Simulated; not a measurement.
# Mg_i (4-fold void) in MgSc2S4 (Fd-3m), charge 0, part 2 of 2

How does the lattice of MgSc2S4 (Fd-3m) respond to Mg_i (4-fold void) at charge 0, and which states lie at the filling edge? The model is a cell of 56 host atoms with 1 Mg put in.

Plane-wave PAW DFT, PBEsol; relaxation and single points of a defect supercell.

So far: The structure; Relaxing the atoms, PBEsol.

## Step 3: Single point on the relaxed structure

Level of this step: plane-wave PAW DFT, PBEsol; single point of a neutral defect supercell on the structure relaxed with PBEsol.

The relaxed structure is kept and the sampling changed to a 2×2×2 shifted mesh. This run also reports how far each state near the gap is spread.

The sampling is now a 2×2×2 shifted mesh.

Input file q0.point/input.yaml:

```yaml
crystal:
  checkpoint: "../q0.relax.run"
  host: checkpoint
basis:
  ecutwfc: 420
  xc_grid: 2
hamiltonian:
  xc: pbesol
kpoints:
  mp_grid: { grid: [2, 2, 2], shift: [0.5, 0.5, 0.5] }
scf:
  occupations: { method: fermi_dirac, width: 0.01 }
  max_iter: 80
output:
  forces: true
  eigenvalues: true
  charged_corrections:
    epsilon: 6.61
    static_epsilon: 15.67
    defect_position: [0.161988, 0.125, 0.088012]
  eigenstates: { localisation: true }
  populations: true
  band_densities: [{ bands: [v1, v1] }, { bands: [c1, c1] }]
  write_density: true
  write_potential: true
  volumetric_format: npy
  elf: true
checkpoint:
  read: "../q0.relax.run"
  write: "../q0.point.run"
  compress: false
  write_wavefunctions: false
  write_every: 100000
```

On the command line:

```
> dft run input.yaml --threads 4 --pin off --max-ram 14131MiB --backend cpu --events-out ev --progress --plain --runs-dir out
```

Numbers of over 12 decimals in the logs are rounded to 6 here.

Log:

```text
[...]
crystal.checkpoint: the structure is that of <dir>, a `relax` run, at its step 6: its result, under pbesol at a charge of 0 e; 57 atoms read, 0 with a starting moment; crystal.structure_sha256 for this input is
[...]
Crystal: 57 atoms, lattice volume = 1184.527 Å³
Basis set: ecut = 420 eV, 23031 PW (Γ), exchange–correlation on 144×144×144 points (8 copies of the dense FFT grid, shifted against one another)
Bands: 286, of which v1, the nominal top of the filled ones, is band 229 counted from 1 (228 counted from 0)
Symmetry: 1 space group operations
[...]
k-points: 4 of 8 (time reversal used)
[...]
Stability of the state it starts from, as read at its close in the unpolarized treatment: not read negative (Ritz values of 1 − χ₀K, real part plus size of imaginary part, from 1.1 to 1.3, by its mixing steps under no symmetry)
[...]
iter 1 solved again at ethr=4.06e-6 eV; its pass at ethr=3.10e-3 eV (dr2=1.86e-2 eV) is discarded
[...]
SCF iter   9: F=-79408.526815 eV  HF=-79408.526815 eV  |F-HF|=9.55e-9  |Δ(HF+E_count)|=   1.43e-9  Δρ=7.00e-7  dr2=1.60e-8  ethr=2.18e-11  ⟨swp⟩=8.0  Hψ=6255  notcnv=0
SCF 1 converged in 9 iterations: F = -79408.526815 eV  dr2 = 1.60e-8
[...]
SCF converged after 9 iterations
Free energy (F): -79408.526815 eV
[...]
Internal energy: -79408.526477 eV  (E = F + TS)
E sigma→0 (E₀):  -79408.526646 eV
Entropy (-TS):   -0.000338 eV (-0.006 meV/atom)
Fermi energy:    7.991653 eV
[...]
--- Forces (eV/Å), atoms counted from 1 ---
  atom   1  Mg    -0.01387891    -0.01415948    -0.01596805
  atom   2  Mg     0.00078148     0.00400149     0.00395413
  [... 2 atoms left out ...]
  atom   5  Mg     0.01564886     0.01444582     0.01403771
  [... 11 atoms left out ...]
  atom  17  Sc     0.00746258     0.00019799    -0.00710778
  [... 7 atoms left out ...]
  atom  25  S     -0.01125357     0.04128161     0.04107602
  [... 9 atoms left out ...]
  atom  35  S      0.01100859    -0.04161999    -0.04123072
  [... 1 atom left out ...]
  atom  37  S      0.04153910     0.04161746    -0.01117626
  [... 8 atoms left out ...]
  atom  46  S     -0.04135937     0.01129354    -0.04121748
  [... 2 atoms left out ...]
  atom  49  S     -0.04086866    -0.04113562     0.01098146
  [... 3 atoms left out ...]
  atom  53  S      0.04146258    -0.01112124     0.04136057
  [... 3 atoms left out ...]
  atom  57  Mg    -0.00059464    -0.00006039     0.00075216
  max |Σ_I F_I| component: 1.09e-6 eV/Å
--- Band table (eV) ---
[...]
[... further k-points left out ...]
--- Löwdin populations: 57 sites ---
  site symbol       q [e]
     0     Mg      8.5829
     1     Mg      8.5794
  [... 2 atoms left out ...]
     4     Mg      8.5829
  [... 11 atoms left out ...]
    16     Sc     10.2265
  [... 7 atoms left out ...]
    24      S      6.7879
  [... 9 atoms left out ...]
    34      S      6.7879
  [... 1 atom left out ...]
    36      S      6.7879
  [... 8 atoms left out ...]
    45      S      6.7879
  [... 2 atoms left out ...]
    48      S      6.7879
  [... 3 atoms left out ...]
    52      S      6.7879
  [... 3 atoms left out ...]
    56     Mg      8.5775
  spilling = 0.005459 (of n_electrons = 458.000000)
--- Band densities, each state counted as filled ---
  window                                       electrons  max residual (eV)  cut levels
  bands: [v1, v1]                               2.000000            9.2e-10           0
  bands: [c1, c1]                               2.000000             1.0e-5           1
```

It took 79 s on 4 threads of Intel Xeon Platinum 8375C at 2.90GHz (Ice Lake), shared host; peak memory 5.7 GiB; 4.8 min of CPU time.

In the SCF lines HF is the Harris–Foulkes energy and dr2 the Hartree energy of the density residual, in eV; the loop may stop once dr2 is under the threshold and the program's other checks hold. Hψ counts applications of the Hamiltonian.

Under PBEsol at a 2×2×2 shifted mesh the largest force component on this structure is 0.04 eV/Å.

From eigenstates.tsv, first k-point; energies on the run's zero. The participation number counts the atoms that a state is spread over, of 57; bands count from 0.

```
spin  band  energy (eV)  occupation  participation  largest share on  share
both   223        5.580        2.00           29.5               S32   0.07
both   224        5.580        2.00           29.5               S32   0.07
both   225        5.687        2.00           32.2               S29   0.05
both   226        5.949        2.00           36.8               S32   0.04
both   227        5.949        2.00           36.8               S32   0.04
both   228        7.888        2.00           31.8               Sc9   0.06
both   229        8.087        0.00           30.0              Sc15   0.05
both   230        8.087        0.00           30.0              Sc19   0.05
both   231        8.247        0.00           31.1              Sc22   0.06
both   232        8.248        0.00           31.1              Sc14   0.06
both   233        8.349        0.00           32.4              Sc12   0.05
```

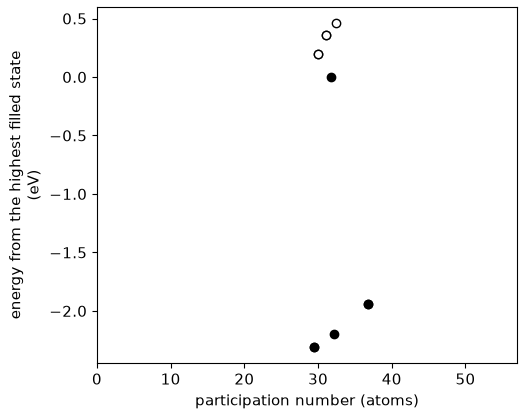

States next to the filling edge at the first k-point: energy against spread. Filled marks are occupied, open marks empty.

Under PBEsol at the first k-point of a 2×2×2 shifted mesh, the highest filled state is spread over 32 of 57 atoms, and the lowest empty one, 0.20 eV above it, is spread over 30 of 57 atoms.

Valence electrons by atom (Löwdin), nearest atoms first, with the excess over far atoms of the same element, which can also hold differences between inequivalent host sites (the log counts sites from 0):

```
atom  distance from the centre (Å)  electrons  excess
Mg57                          0.54      8.578  -0.002
 S25                          2.26      6.788   0.085
 S49                          2.27      6.788   0.085
 S46                          2.67      6.788   0.084
 S53                          2.68      6.788   0.085
 Mg1                          2.77      8.583   0.004
 Mg5                          2.77      8.583   0.004
 S37                          3.03      6.788   0.084
```

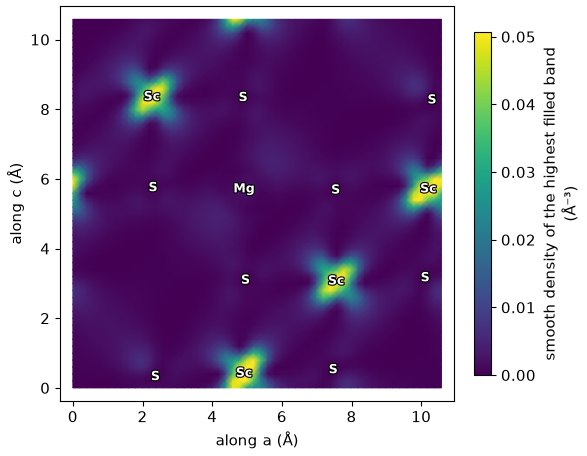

Smooth density of the highest filled band in the ac plane at fractional y = 0.125, through the centre, with atoms of Sc and S and Mg within 0.45 Å of it.

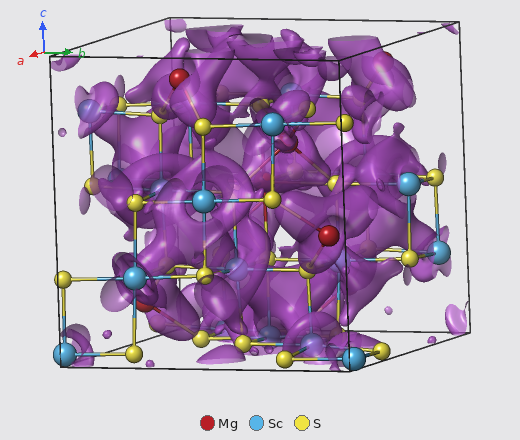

Surface of smooth density of the highest filled band = 0.0021 Å⁻³, which holds about 70 % of the integral of its size.

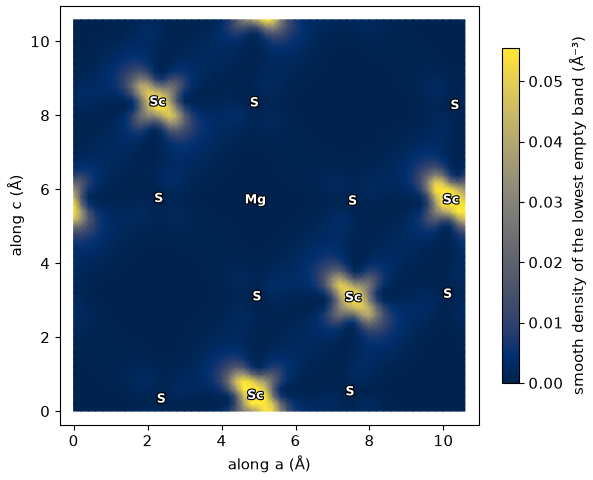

Smooth density of the lowest empty band in the ac plane at fractional y = 0.125, through the centre, with atoms of Sc and S and Mg within 0.45 Å of it.

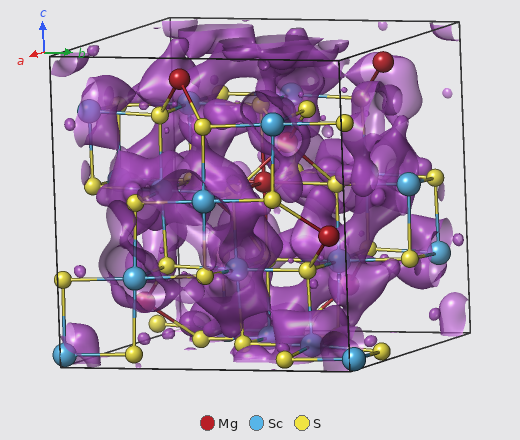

Surface of smooth density of the lowest empty band = 0.0021 Å⁻³, which holds about 70 % of the integral of its size.

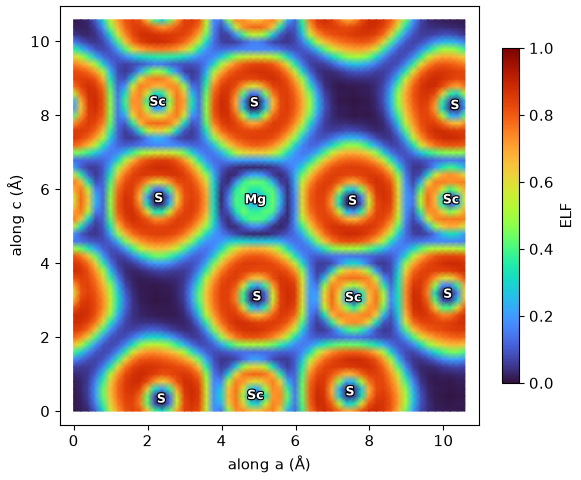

ELF in the ac plane at fractional y = 0.125, through the centre, with atoms of Sc and S and Mg within 0.45 Å of it. It is the smooth field of the valence electrons, not physical close to the nuclei.

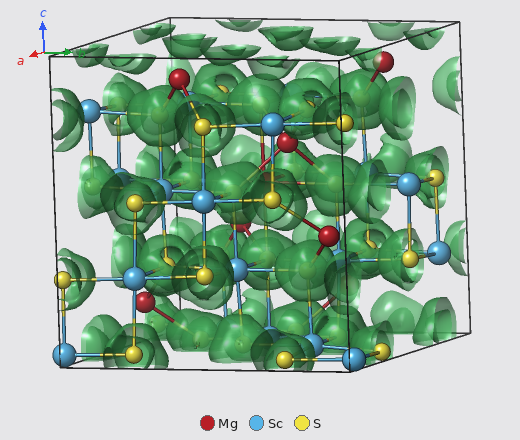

Surface of ELF = 0.83.

## Step 4: Results

| Item | Value |
| --- | --- |
| charge | 0 |
| total moment | none, the run has no spin polarisation |
| energy gained in the first finished relaxation of this state as set up | 2.51 eV, from the start as set up |
| largest displacement from the places given at the start | 0.54 Å |
| neighbours of Mg57 | S 2.62, S 2.62, S 2.62, S 2.62, S 2.62, S 2.62 Å |
| highest filled state at the first k-point | spread over 32 of 57 atoms |
| lowest empty state at the first k-point | 0.20 eV above it, spread over 30 of 57 atoms |

At charge 0 the cell relaxes by 2.51 eV from its start (a figure that depends in part on that start) in its first finished relaxation; after the last one (PBEsol) atoms stand up to 0.54 Å from the places given at the start; at the first k-point the highest filled state is spread over 32 of 57 atoms and the lowest empty one lies 0.20 eV above it. The energy fell by 2.510 eV from the randomly displaced start; against the sites as typed, Mg57 ends farthest off, by 0.54 Å, once the mean shift is taken out. What this leaves open: PBEsol makes the gap too small and tends to spread out bound carriers.

[Logs are printed without paths, hosts, clocks, repeated set-up lines and the standing remarks that a program may print on its own settings, such as how far it seeks lower states.]

[Hosts, paths, dates, database ids (printed as entryN), source tags and the programs' standing remarks are cut or masked in the printed files.]

[A defect's name tells the site on which it was built; relaxed atoms can leave that site.]

[For some hosts the program warned that the k-mesh of the response run may be too coarse for force constants and the static dielectric constant; such warnings are not shown here.]
